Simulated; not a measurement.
# AgBr (Fm-3m): thermal expansion from first principles, part 4 of 4

How much does AgBr expand with temperature?

Measurements to reproduce:
- volume expansion coefficient 102.3 1e-6/K near room temperature (given in “Descriptors for thermal expansion in solids”, 2017, arXiv:1701.03966)

DFT LDA, scalar-relativistic, plane waves, PAW.

So far, principal linear expansion coefficients at 298 K (× 1e-6/K): step 5 (the quasi-harmonic study, cutoff 487.2 eV, k-mesh 12×12×12) 41.8; step 6 (k-mesh 8×8×8, q-mesh 4×4×4) 38.7. The relaxed cell has a = 5.584 Å (conventional setting).

The database entry behind the starting cell differs from later determinations by our own check (about 0.6 % short of the room-temperature cell), so it need not match the best structure at ambient conditions.

## 10. The series together

Times are for 8 threads of Intel Xeon 6975P-C (Granite Rapids), shared host. The series side by side:

```
no.  functional  cutoff (eV)    k-mesh  q-mesh  method  pressure (GPa)  volume expansion coefficient at 298 K (1e-6/K)  C_P at 298 K (J/mol-atom/K)  isothermal bulk modulus at 298 K (GPa)     time  memory (GiB)
  1         lda        487.2  12×12×12   2×2×2    dfpt               0                                           125.4                        27.21                                   41.17    2 min           1.3
  2         lda        487.2     8×8×8   4×4×4    dfpt               0                                           116.1                        26.98                                   44.02  3.5 min           1.3
  3         lda          320  12×12×12   4×4×4    dfpt               0                                           105.1                        26.63                                   46.20  6.4 min           2.4
  4         lda        487.2  12×12×12   4×4×4      fd               0                                           116.3                        26.96                                   43.64   14 min           2.8
```

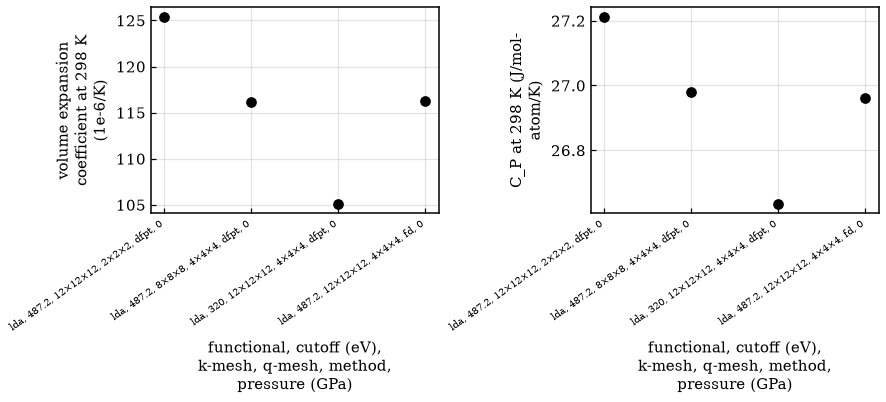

The series as plots.

The runs together, line volume. The expansion coefficient, volume by temperature; values in 1e-6/K:

```csv
temperature (K),"lda, 487.2, 12×12×12, 2×2×2, dfpt, 0","lda, 487.2, 8×8×8, 4×4×4, dfpt, 0","lda, 320, 12×12×12, 4×4×4, dfpt, 0","lda, 487.2, 12×12×12, 4×4×4, fd, 0"
0,0,0,0,0
25,15.9,16.3,15.5,16.2
50,44.0,44.5,42.8,44.3
75,59.4,60.0,57.7,59.5
100,68.0,68.7,65.8,68.0
125,74.1,74.7,71.2,73.8
150,79.3,79.6,75.4,78.6
175,84.5,84.3,79.4,83.2
200,90.1,89.1,83.4,88.0
225,96.5,94.5,87.8,93.4
250,104,101,92.8,99.7
275,114,108,98.6,107
298,125,116,105,116
300,126,117,106,117
325,144,128,114,130
350,169,143,126,147
375,211,163,141,172
400,297,193,162,213
425,668,243,194,295
```

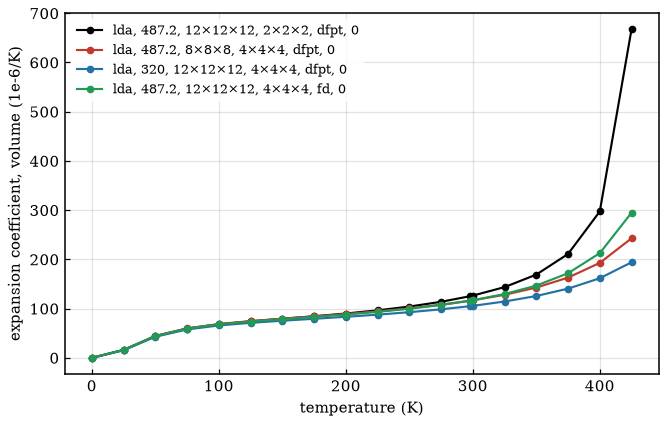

Expansion coefficient, volume against temperature.

The runs together, line C_P. The heat capacity, C_P by temperature; values in J/mol-atom/K:

```
temperature (K)  lda, 487.2, 12×12×12, 2×2×2, dfpt, 0  lda, 487.2, 8×8×8, 4×4×4, dfpt, 0  lda, 320, 12×12×12, 4×4×4, dfpt, 0  lda, 487.2, 12×12×12, 4×4×4, fd, 0
              0                                     0                                  0                                   0                                   0
             25                                  7.93                               7.33                                7.25                                7.31
             50                                  16.2                               15.9                                15.8                                15.9
             75                                  20.4                               20.1                                20.1                                20.1
            100                                  22.4                               22.3                                22.2                                22.2
            125                                  23.5                               23.5                                23.4                                23.4
            150                                  24.3                               24.2                                24.2                                24.2
            175                                  24.8                               24.8                                24.7                                24.8
            200                                  25.3                               25.3                                25.1                                25.2
            225                                  25.7                               25.7                                25.5                                25.6
            250                                  26.2                               26.1                                25.9                                26.1
            275                                  26.7                               26.5                                26.3                                26.5
            298                                  27.2                               27.0                                26.6                                27.0
            300                                  27.3                               27.0                                26.7                                27.0
            325                                  28.0                               27.6                                27.1                                27.6
            350                                  29.2                               28.4                                27.7                                28.4
            375                                  31.1                               29.4                                28.5                                29.6
            400                                  35.0                               30.9                                29.5                                31.6
            425                                  52.7                               33.4                                31.1                                35.5
```

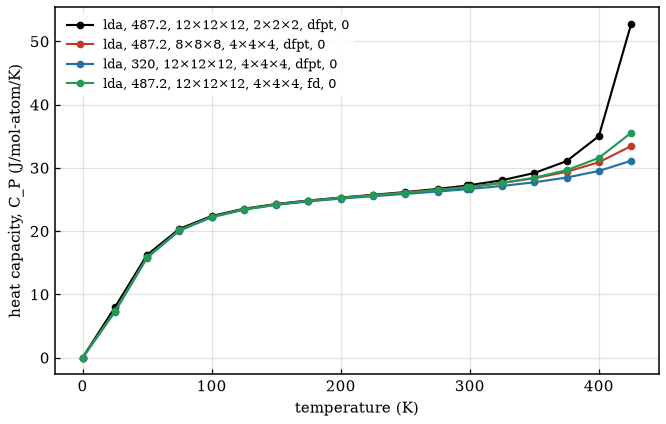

Heat capacity, C_P, plotted against temperature.

## 11. What came out

* settings of these figures: LDA, 487.2 eV, k 12×12×12, q 4×4×4
* C_P at 298 K: 26.96 J/mol-atom/K
* entropy at 298 K: 51.95 J/mol-atom/K
* isothermal bulk modulus at 298 K: 43.64 GPa
* volume at 298 K: 22.34 Å³/atom

What this shows: No expansion can be quoted for AgBr: by the log the coefficient moves by up to 1385 × 10⁻⁶/K with the way the phonon sums are taken, more than any value in its table, so a denser q-mesh is needed. At some temperatures (first at 25 K) the program's own estimate of the fit error is large against the linear coefficients, so those rows are unreliable. Between 298.15 and 450 K the bulk modulus falls by 74 % and the Grüneisen parameter grows; in this range the quasi-harmonic approximation, which lacks anharmonicity at fixed volume, tends to overshoot. C_P at room temperature is 108 % of the classical 3R an atom; C_V is 99 %, and the rest is expansion work. Above 450 K the study finds no volume of rest, and gives nothing there: the quasi-harmonic free energy has lost its minimum, and the figures just below are already near that breakdown. The expansion still moved strongly between the settings tried, so its convergence is not shown. Changing the q-mesh, k-mesh, cutoff and phonon method moves the volume expansion at 298 K between 105 and 125 × 10⁻⁶/K, while the CPU time spans a factor of 7.8. The PAW files were made for PBE and are used here under another functional, for which the program regenerates the frozen cores. The cell of these runs is 8 % smaller in volume than the database cell; frequencies and all that rests on them shift with it.

[Logs are printed without paths, hosts, clocks, repeated set-up lines and the standing remarks that a program may print on its own settings, such as how far it seeks lower states.]

[Hosts, paths, dates, database ids (printed as entryN), source tags and the programs' standing remarks are cut or masked in the printed files.]

[A step with changed settings may run another functional than the one named; its input shows which.]
